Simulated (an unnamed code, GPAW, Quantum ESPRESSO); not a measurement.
# Bilayer T-ZrS2: surface electronic structure, part 4 of 8

Aim: the bands that angle-resolved photoemission would see on bilayer T-ZrS2, and the vacuum level.

unnamed code, Quantum ESPRESSO 7.5 and GPAW 26.7.0; DFT, PBEsol, plane-wave PAW, default files, scalar-relativistic (the session's first sound run).

So far. Step 4 (Layer-resolved bands, DOS and potential): The largest force component on a free atom is 0.082 eV/Å. The relaxation held a dispersion term that this run leaves out, so the two needn't agree; the term doesn't enter the levels.

## Step 7: Projected DOS and spectra

Level of this step: DFT, PBEsol, plane waves, ultrasoft GBRV pseudopotentials, scalar-relativistic (Quantum ESPRESSO).

projwfc.x splits the states by atom and shell, which the spectra need, since each shell has its own cross section.

File projwfc.in:

```
&projwfc
  prefix = 'pes'
  outdir = './tmp'
  filpdos = 'pes'
  ngauss = 0
  degauss = 0.00882
  DeltaE = 0.05
  Emin = -29.2
  Emax = 12.8
/
```

The run is started by

```sh
OMP_NUM_THREADS=1 mpirun -n 8 projwfc.x -in projwfc.in > projwfc.out
```

Output:

```text
[banner, memory and clock lines left out]
Program PROJWFC v.7.5 starts

          URL

     ./tmp/pes.save/

     IMPORTANT: XC functional enforced from input :
     Exchange-correlation= PBESOL
                           (   1   4  10   8   0   0   0)
     Any further DFT definition will be discarded
     Please, verify this is what you really want

     negative rho (up, down):  1.242E-01 0.000E+00

     Gaussian broadening (read from input): ngauss,degauss=   0    0.008820

     Calling projwave ....
     one sub-group per band group will be used

     linear algebra parallelized on   4 procs

  Problem Sizes
  natomwfc =           42
  nx       =           21
  nbnd     =           33
  nkstot   =           19
  npwx     =         1028
  nkb      =          108

     Atomic states used for projection
     (read from pseudopotential files):

     state #   1: atom   1 (S  ), wfc  1 (l=0 m= 1)
     state #   2: atom   1 (S  ), wfc  2 (l=1 m= 1)
     state #   3: atom   1 (S  ), wfc  2 (l=1 m= 2)
     state #   4: atom   1 (S  ), wfc  2 (l=1 m= 3)
     state #   5: atom   2 (Zr ), wfc  1 (l=0 m= 1)
     state #   6: atom   2 (Zr ), wfc  2 (l=1 m= 1)
     state #   7: atom   2 (Zr ), wfc  2 (l=1 m= 2)
     state #   8: atom   2 (Zr ), wfc  2 (l=1 m= 3)
     state #   9: atom   2 (Zr ), wfc  3 (l=2 m= 1)
     state #  10: atom   2 (Zr ), wfc  3 (l=2 m= 2)
     state #  11: atom   2 (Zr ), wfc  3 (l=2 m= 3)
     state #  12: atom   2 (Zr ), wfc  3 (l=2 m= 4)
     state #  13: atom   2 (Zr ), wfc  3 (l=2 m= 5)
     state #  14: atom   2 (Zr ), wfc  4 (l=0 m= 1)
     state #  15: atom   2 (Zr ), wfc  5 (l=1 m= 1)
     state #  16: atom   2 (Zr ), wfc  5 (l=1 m= 2)
     state #  17: atom   2 (Zr ), wfc  5 (l=1 m= 3)
     state #  18: atom   3 (S  ), wfc  1 (l=0 m= 1)
     state #  19: atom   3 (S  ), wfc  2 (l=1 m= 1)
     state #  20: atom   3 (S  ), wfc  2 (l=1 m= 2)
     state #  21: atom   3 (S  ), wfc  2 (l=1 m= 3)
     state #  22: atom   4 (S  ), wfc  1 (l=0 m= 1)
     state #  23: atom   4 (S  ), wfc  2 (l=1 m= 1)
     state #  24: atom   4 (S  ), wfc  2 (l=1 m= 2)
     state #  25: atom   4 (S  ), wfc  2 (l=1 m= 3)
     state #  26: atom   5 (Zr ), wfc  1 (l=0 m= 1)
     state #  27: atom   5 (Zr ), wfc  2 (l=1 m= 1)
     state #  28: atom   5 (Zr ), wfc  2 (l=1 m= 2)
     state #  29: atom   5 (Zr ), wfc  2 (l=1 m= 3)
     state #  30: atom   5 (Zr ), wfc  3 (l=2 m= 1)
     state #  31: atom   5 (Zr ), wfc  3 (l=2 m= 2)
     state #  32: atom   5 (Zr ), wfc  3 (l=2 m= 3)
     state #  33: atom   5 (Zr ), wfc  3 (l=2 m= 4)
     state #  34: atom   5 (Zr ), wfc  3 (l=2 m= 5)
     state #  35: atom   5 (Zr ), wfc  4 (l=0 m= 1)
     state #  36: atom   5 (Zr ), wfc  5 (l=1 m= 1)
     state #  37: atom   5 (Zr ), wfc  5 (l=1 m= 2)
     state #  38: atom   5 (Zr ), wfc  5 (l=1 m= 3)
     state #  39: atom   6 (S  ), wfc  1 (l=0 m= 1)
     state #  40: atom   6 (S  ), wfc  2 (l=1 m= 1)
     state #  41: atom   6 (S  ), wfc  2 (l=1 m= 2)
     state #  42: atom   6 (S  ), wfc  2 (l=1 m= 3)

 k =   0.0000000000  0.0000000000  0.0000000000
==== e(   1) =   -48.37951 eV ====
     psi = 0.485*[#   5]+0.485*[#  26]+0.005*[#  14]+0.005*[#  35]+0.003*[#   2]
          +0.003*[#  40]+0.003*[#  19]+0.003*[#  23]+0.001*[#   9]+0.001*[#  30]

    |psi|^2 = 1.000
==== e(   2) =   -48.37951 eV ====
     psi = 0.485*[#   5]+0.485*[#  26]+0.005*[#  14]+0.005*[#  35]+0.004*[#  19]
          +0.004*[#  23]+0.004*[#   2]+0.004*[#  40]+0.001*[#   9]+0.001*[#  30]

    |psi|^2 = 1.000
==== e(   3) =   -26.50349 eV ====
     psi = 0.487*[#   6]+0.487*[#  27]+0.005*[#  15]+0.005*[#  36]+0.003*[#   1]
          +0.003*[#  39]+0.003*[#  18]+0.003*[#  22]
    |psi|^2 = 1.000
==== e(   4) =   -26.50264 eV ====
     psi = 0.488*[#   6]+0.488*[#  27]+0.004*[#  15]+0.004*[#  36]+0.003*[#  18]
          +0.003*[#  22]+0.003*[#   1]+0.003*[#  39]+0.001*[#  19]+0.001*[#  23]

    |psi|^2 = 1.000
==== e(   5) =   -26.33116 eV ====
     psi = 0.245*[#   7]+0.245*[#   8]+0.245*[#  28]+0.245*[#  29]+0.004*[#  16]
          +0.004*[#  17]+0.004*[#  37]+0.004*[#  38]
    |psi|^2 = 1.000
==== e(   6) =   -26.33116 eV ====
     psi = 0.245*[#   7]+0.245*[#   8]+0.245*[#  28]+0.245*[#  29]+0.004*[#  16]
          +0.004*[#  17]+0.004*[#  37]+0.004*[#  38]
    |psi|^2 = 1.000
==== e(   7) =   -26.33114 eV ====
     psi = 0.245*[#   7]+0.245*[#   8]+0.245*[#  28]+0.245*[#  29]+0.004*[#  16]
          +0.004*[#  17]+0.004*[#  37]+0.004*[#  38]
    |psi|^2 = 1.000
==== e(   8) =   -26.33114 eV ====
     psi = 0.245*[#   7]+0.245*[#   8]+0.245*[#  28]+0.245*[#  29]+0.004*[#  16]
          +0.004*[#  17]+0.004*[#  37]+0.004*[#  38]
    |psi|^2 = 1.000
==== e(   9) =   -12.42277 eV ====
     psi = 0.189*[#  18]+0.189*[#  22]+0.186*[#  14]+0.186*[#  35]+0.103*[#   1]
          +0.103*[#  39]+0.011*[#  15]+0.011*[#  36]+0.007*[#   5]+0.007*[#  26]
          +0.002*[#   2]+0.002*[#  40]
    |psi|^2 = 0.999
==== e(  10) =   -12.15194 eV ====
     psi = 0.176*[#  14]+0.176*[#  35]+0.171*[#   1]+0.171*[#  39]+0.128*[#  18]
          +0.128*[#  22]+0.008*[#   5]+0.008*[#  26]+0.006*[#  19]+0.006*[#  23]
          +0.005*[#  15]+0.005*[#  36]+0.003*[#   2]+0.003*[#  40]+0.002*[#   9]
          +0.002*[#  30]
    |psi|^2 = 0.999
==== e(  11) =   -11.19954 eV ====
     psi = 0.219*[#   1]+0.219*[#  39]+0.155*[#  15]+0.155*[#  36]+0.107*[#  18]
          +0.107*[#  22]+0.010*[#   6]+0.010*[#  27]+0.005*[#  14]+0.005*[#  35]

    |psi|^2 = 0.999
==== e(  12) =   -10.85488 eV ====
     psi = 0.215*[#  18]+0.215*[#  22]+0.152*[#   1]+0.152*[#  39]+0.120*[#  15]
          +0.120*[#  36]+0.010*[#   6]+0.010*[#  27]+0.002*[#  14]+0.002*[#  19]
          +0.002*[#  23]+0.002*[#  35]
    |psi|^2 = 0.999
==== e(  13) =    -4.06139 eV ====
     psi = 0.221*[#  19]+0.221*[#  23]+0.136*[#   9]+0.136*[#  30]+0.101*[#   2]
          +0.101*[#  40]+0.020*[#   1]+0.020*[#  39]+0.007*[#  14]+0.007*[#  35]
          +0.007*[#   5]+0.007*[#  26]+0.004*[#  18]+0.004*[#  22]+0.002*[#  15]
          +0.002*[#  36]
    |psi|^2 = 0.996
==== e(  14) =    -3.25116 eV ====
     psi = 0.194*[#   2]+0.194*[#  40]+0.155*[#   9]+0.155*[#  30]+0.084*[#  19]
          +0.084*[#  23]+0.031*[#  18]+0.031*[#  22]+0.013*[#   1]+0.013*[#  39]
          +0.010*[#  14]+0.010*[#  35]+0.006*[#   5]+0.006*[#  26]+0.004*[#  15]
          +0.004*[#  36]
    |psi|^2 = 0.993
==== e(  15) =    -2.45193 eV ====
     psi = 0.089*[#  12]+0.089*[#  13]+0.089*[#  33]+0.089*[#  34]+0.070*[#  20]
          +0.070*[#  21]+0.070*[#  24]+0.070*[#  25]+0.061*[#   3]+0.061*[#   4]
          +0.061*[#  41]+0.061*[#  42]+0.028*[#  10]+0.028*[#  11]+0.028*[#  31]
          +0.028*[#  32]
    |psi|^2 = 0.994
==== e(  16) =    -2.45193 eV ====
[...]
+0.001*[#  25]
[...]
+0.001*[#  25]
[...]
+0.001*[#  42]
[...]
+0.001*[#  42]
[...]
+0.003*[#   1]+0.003*[#  39]
[...]
+0.007*[#   1]+0.007*[#  39]+0.004*[#  15]+0.004*[#  36]
[...]
+0.052*[#  32]
[...]
+0.052*[#  32]
[...]
+0.055*[#  32]
[...]
k =   0.0000000000  0.0962250449  0.0000000000
[...]
+0.002*[#  14]+0.002*[#  35]
[...]
+0.002*[#  14]+0.002*[#  35]
[...]
+0.003*[#  39]+0.003*[#  18]+0.003*[#  22]
[...]
+0.003*[#  15]+0.003*[#  36]+0.003*[#  39]
[...]
+0.004*[#  17]+0.004*[#  37]+0.004*[#  38]
[...]
+0.004*[#  17]+0.004*[#  37]+0.004*[#  38]
[...]
+0.002*[#  40]
[...]
+0.002*[#  10]+0.002*[#  11]+0.002*[#  31]+0.002*[#  32]
[...]
+0.001*[#   4]+0.001*[#  41]+0.001*[#  42]
[...]
+0.002*[#  22]
[...]
+0.003*[#  32]+0.002*[#   6]+0.002*[#  27]
[...]
+0.004*[#  39]+0.004*[#  18]+0.004*[#  22]
[...]
+0.001*[#  37]+0.001*[#  38]
[...]
+0.001*[#  39]+0.001*[#   2]+0.001*[#  40]
[...]
+0.001*[#  22]+0.001*[#   1]+0.001*[#  39]
[...]
+0.001*[#  18]+0.001*[#  22]+0.001*[#  39]
[...]
+0.003*[#  23]+0.001*[#   9]+0.001*[#  30]
[...]
k =   0.0000000000  0.1924500897  0.0000000000
[...]
+0.001*[#  28]+0.001*[#  29]
[...]
+0.001*[#  37]+0.001*[#  38]
[...]
+0.002*[#  31]+0.002*[#  32]
[...]
+0.001*[#  16]+0.001*[#  17]+0.001*[#  37]+0.001*[#  38]
[...]
+0.002*[#  31]+0.002*[#  32]
[...]
+0.002*[#  17]+0.002*[#  35]+0.002*[#  37]+0.002*[#  38]
[...]
+0.003*[#  16]+0.003*[#  17]+0.003*[#  37]+0.003*[#  38]
[...]
k =   0.0000000000  0.2886751346  0.0000000000
[...]
+0.002*[#  35]+0.002*[#  40]
[...]
+0.002*[#  19]+0.002*[#  23]+0.002*[#  14]+0.002*[#  35]
[...]
+0.001*[#   7]+0.001*[#   8]+0.001*[#  28]+0.001*[#  29]
[...]
+0.001*[#   7]+0.001*[#   8]+0.001*[#  28]+0.001*[#  29]
[...]
+0.002*[#  37]+0.002*[#  38]+0.001*[#  18]+0.001*[#  22]
[...]
k =   0.0000000000  0.3849001795  0.0000000000
[...]
+0.002*[#  16]+0.002*[#  17]+0.002*[#  37]+0.002*[#  38]
[...]
+0.001*[#   7]+0.001*[#   8]+0.001*[#  28]+0.001*[#  29]
[...]
+0.001*[#   7]+0.001*[#   8]+0.001*[#  28]+0.001*[#  29]
[...]
+0.001*[#  16]+0.001*[#  17]+0.001*[#  37]+0.001*[#  38]
[...]
+0.003*[#  14]+0.003*[#  35]+0.002*[#   1]+0.002*[#  39]
[...]
+0.002*[#  37]+0.002*[#  38]
[...]
+0.003*[#  24]+0.003*[#  25]+0.001*[#   5]+0.001*[#  26]
[...]
k =   0.0000000000  0.4811252244  0.0000000000
[...]
+0.001*[#   5]+0.001*[#  26]
[...]
+0.003*[#  19]+0.003*[#  23]
[...]
+0.001*[#  37]+0.001*[#  38]
[...]
+0.001*[#  37]+0.001*[#  38]
[...]
k =   0.0000000000 -0.5773502692  0.0000000000
[...]
+0.002*[#  24]+0.002*[#  25]
[...]
k =   0.0833333333  0.1443375673  0.0000000000
[...]
psi = 0.244*[#   7]+0.244*[#   8]+0.244*[#
[... cut ...]
11]+0.031*[#  31]+0.031*[#  32]
[...]
+0.001*[#  15]+0.001*[#  36]
[...]
+0.005*[#   9]+0.005*[#  30]+0.002*[#   5]+0.002*[#  26]
[...]
k =   0.1666666667  0.3849001795  0.0000000000
[...]
+0.002*[#  42]
[...]
+0.002*[#  42]
[...]
+0.002*[#  25]+0.002*[#  41]+0.002*[#  42]
[...]
+0.002*[#  25]+0.002*[#  41]+0.002*[#  42]
[...]
+0.003*[#  29]
[...]
+0.002*[#  29]+0.002*[#   6]+0.002*[#  27]
[...]
+0.003*[#  26]
[...]
+0.006*[#   2]+0.006*[#  40]+0.003*[#   5]+0.003*[#  26]
[...]
+0.003*[#  37]+0.003*[#  38]+0.002*[#   1]+0.002*[#  39]
[...]
+0.001*[#  29]+0.001*[#  18]+0.001*[#  22]
[...]
+0.002*[#  29]+0.002*[#  15]+0.002*[#  36]
[...]
+0.002*[#  35]+0.002*[#  39]+0.001*[#   9]+0.001*[#  30]
[...]
+0.001*[#   8]+0.001*[#  28]+0.001*[#  29]
[...]
+0.004*[#  27]+0.003*[#  18]+0.003*[#  22]
[...]
+0.002*[#  11]+0.002*[#  31]+0.002*[#  32]
[...]
+0.001*[#  36]
[...]
+0.002*[#  35]+0.002*[#  36]
    |psi|^2 = 0.969
==== e(  27) =     2.89716 eV ====
     psi = 0.111*[#  12]+0.111*[#  13]+0.111*[#  33]+0.111*[#  34]+0.054*[#   9]
[...]
+0.003*[#  22]
    |psi|^2 = 0.967
==== e(  28) =     3.12019 eV ====
     psi = 0.104*[#  12]+0.104*[#  13]+0.104*[#  33]+0.104*[#  34]+0.046*[#  10]
[...]
+0.001*[#  17]+0.001*[#  37]+0.001*[#  38]+0.001*[#   1]
    |psi|^2 = 0.969
==== e(  29) =     3.96921 eV ====
     psi = 0.158*[#   9]+0.158*[#  30]+0.132*[#  12]+0.132*[#  13]+0.132*[#  33]
[...]
+0.003*[#   2]+0.003*[#  40]+0.003*[#  19]+0.003*[#  23]
    |psi|^2 = 0.981
==== e(  30) =     3.99551 eV ====
     psi = 0.177*[#   9]+0.177*[#  30]+0.120*[#  12]+0.120*[#  13]+0.120*[#  33]
[...]
+0.004*[#   2]+0.004*[#  40]+0.004*[#  19]+0.004*[#  23]
    |psi|^2 = 0.991
==== e(  31) =     4.97571 eV ====
     psi = 0.122*[#  10]+0.122*[#  11]+0.122*[#  31]+0.122*[#  32]+0.025*[#   3]
[...]
+0.002*[#   5]+0.002*[#  26]+0.001*[#  14]+0.001*[#  35]
    |psi|^2 = 0.907
==== e(  32) =     5.17894 eV ====
     psi = 0.112*[#  10]+0.112*[#  11]+0.112*[#  31]+0.112*[#  32]+0.034*[#  20]
[...]
+0.016*[#  23]+0.013*[#   9]+0.013*[#  30]+0.010*[#   2]+0.010*[#  40]
          +0.010*[#  12]+0.010*[#  13]+0.010*[#  33]+0.010*[#  34]+0.009*[#  16]
          +0.009*[#  17]+0.009*[#  37]+0.009*[#  38]+0.005*[#  14]+0.005*[#  35]
          +0.005*[#  15]+0.005*[#  36]+0.005*[#  18]+0.005*[#  22]+0.001*[#   5]
          +0.001*[#  26]
    |psi|^2 = 0.887
==== e(  33) =     5.93458 eV ====
     psi = 0.097*[#  10]+0.097*[#  11]+0.097*[#  31]+0.097*[#  32]+0.037*[#  18]
          +0.037*[#  22]+0.037*[#   1]+0.037*[#  39]+0.032*[#  12]+0.032*[#  13]
          +0.032*[#  33]+0.032*[#  34]+0.030*[#   2]+0.030*[#  40]+0.020*[#  15]
          +0.020*[#  36]+0.020*[#  19]+0.020*[#  23]+0.014*[#  20]+0.014*[#  21]
          +0.014*[#  24]+0.014*[#  25]+0.011*[#   3]+0.011*[#   4]+0.011*[#  41]
          +0.011*[#  42]
    |psi|^2 = 0.904

 k =   0.1666666667  0.4811252243  0.0000000000
==== e(   1) =   -48.35686 eV ====
     psi = 0.475*[#   5]+0.475*[#  26]+0.007*[#  14]+0.007*[#  35]+0.004*[#  16]
          +0.004*[#  17]+0.004*[#  37]+0.004*[#  38]+0.002*
```

This step gave:

```
gap from the DOS mesh                          : 0.969 eV
share of occupied states in no projected shell : 0.0035 of the occupied states in the window
```

The DOS has structure finer than the step of the table below, so its rows give means over 2.5 eV, whole bins alone (the curve runs from -28.8 to 4.59 eV). Peaks (eV: height): total -26.81: 39.6, -11.31: 11.1, -2.51: 10.8, 3.59: 8.63; S 3p -3.41: 5.42, -2.51: 6.86, -2.11: 6.32, -1.21: 5.99; S 3s -11.31: 8.22; Zr 4d -3.41: 1.91, -2.51: 3.34, 1.89: 3.97, 3.59: 7.22; Zr 5p -26.71: 0.269, -11.31: 1.85, -3.41: 0.759.

Table of DOS by E, zero at the valence-band maximum; means over each step; values in states/eV/cell:

| E (eV) | total | S 3p | S 3s | Zr 4d | Zr 5p | Zr 5s | Zr 4p |
| --- | --- | --- | --- | --- | --- | --- | --- |
| -27.5 | 4.80 | 0.0688 | 0.0214 | 0.00633 | 0.0347 | 0.00669 | 4.66 |
| -25.0 | 0 | 0 | 0 | 0 | 0 | 0 | 0 |
| -22.5 | 0 | 0 | 0 | 0 | 0 | 0 | 0 |
| -20.0 | 0 | 0 | 0 | 0 | 0 | 0 | 0 |
| -17.5 | 0 | 0 | 0 | 0 | 0 | 0 | 0 |
| -15.0 | 0 | 0 | 0 | 0 | 0 | 0 | 0 |
| -12.5 | 2.66 | 0.0138 | 1.85 | 0.244 | 0.392 | 0.157 | 0 |
| -10.0 | 0.537 | 0.00170 | 0.399 | 0.0271 | 0.106 | 0.00319 | 0 |
| -7.5 | 0 | 0 | 0 | 0 | 0 | 0 | 0 |
| -5.0 | 1.17 | 0.740 | 0.0189 | 0.275 | 0.0457 | 0.0788 | 0 |
| -2.5 | 6.47 | 4.39 | 0.149 | 1.46 | 0.304 | 0.118 | 0 |
| 0.0 | 2.18 | 1.76 | 0.0266 | 0.315 | 0.0571 | 0.0105 | 0 |
| 2.5 | 4.44 | 0.782 | 0.0296 | 3.43 | 0.0329 | 0.0510 | 0 |

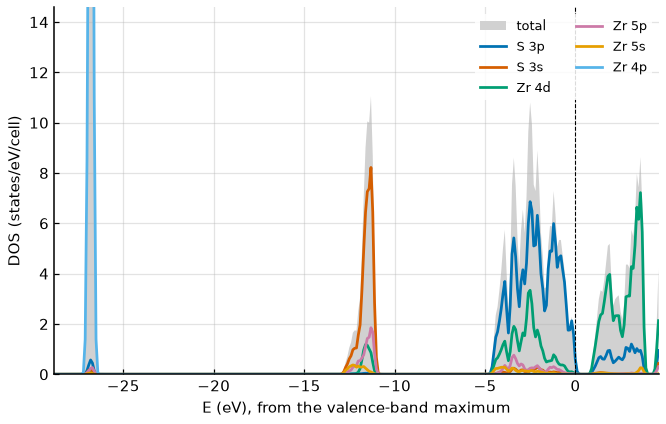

DOS, plotted against E. The peaks of deep states run off the scale.

Maxima picked by a test of local sharpness, so broad peaks and shoulders can be missing; peaks within 0.45 eV of a curve's cut are left out. Valence peaks, by row:

| photon energy (eV) | binding energy (eV) | height (% of the maximum within 13 eV) | main shell | its share (%) |
| --- | --- | --- | --- | --- |
| 21.2 | 3.932 | 42.86 | S 3p | 50.01 |
| 21.2 | 3.382 | 64.87 | S 3p | 50.38 |
| 21.2 | 2.532 | 100 | Zr 4d | 55.87 |
| 21.2 | 1.182 | 53.98 | S 3p | 73.56 |
| 150 | 26.78 | 56.62 | Zr 4p | 95.81 |
| 150 | 11.43 | 78.7 | S 3s | 94.4 |
| 150 | 3.932 | 46.27 | S 3p | 84.64 |
| 150 | 3.382 | 72.68 | S 3p | 84.46 |
| 150 | 2.482 | 100 | S 3p | 83.64 |
| 150 | 2.132 | 88.56 | S 3p | 86.3 |
| 150 | 1.182 | 79.23 | S 3p | 93.58 |
| 900 | 26.78 | 296.5 | Zr 4p | 99.44 |
| 900 | 11.43 | 100 | S 3s | 90.07 |
| 900 | 3.932 | 31.35 | S 3p | 52.17 |
| 900 | 3.382 | 47.91 | S 3p | 51.43 |
| 900 | 2.482 | 69.14 | S 3p | 48.93 |
| 900 | 1.182 | 40.43 | S 3p | 74.24 |
| 1487 | 26.78 | 331.6 | Zr 4p | 99.58 |
| 1487 | 11.43 | 100 | S 3s | 92.23 |
| 1487 | 3.932 | 21.51 | S 3p | 46.85 |
| 1487 | 3.382 | 32.99 | S 3p | 45.87 |
| 1487 | 2.482 | 46.37 | Zr 4d | 46.55 |
| 1487 | 1.182 | 26.44 | S 3p | 69.74 |
| 5415 | 26.78 | 308.8 | Zr 4p | 99.65 |
| 5415 | 11.43 | 100 | S 3s | 95.89 |
| 5415 | 3.932 | 8.367 | S 3p | 28.69 |
| 5415 | 3.382 | 12.65 | S 3s | 29.44 |
| 5415 | 2.482 | 14.5 | Zr 4d | 34.31 |
| 5415 | 1.182 | 8.356 | S 3p | 52.42 |

Spectra as before, but with a recipe of its own (widths, and in some runs the light), which changes peak heights and what is resolved: Gaussian 0.15 eV, Lorentzian 0.05 eV plus 0.03 times the binding energy, linear light, analyser at 0°, emission 0° from the normal, Fermi edge at 300 K; some photon energies differ too.

(Part 4 of 8 ends here.)

[Logs are printed without paths, hosts, clocks, repeated set-up lines and the standing remarks that a program may print on its own settings, such as how far it seeks lower states.]

[Hosts, paths, dates, database ids (printed as entryN), source tags and the programs' standing remarks are cut or masked in the printed files.]

[Maps of the electrostatic potential energy from the unnamed code leave out the sawtooth potential of an applied field or a dipole correction, so their vacuum need not be flat; work functions include it.]
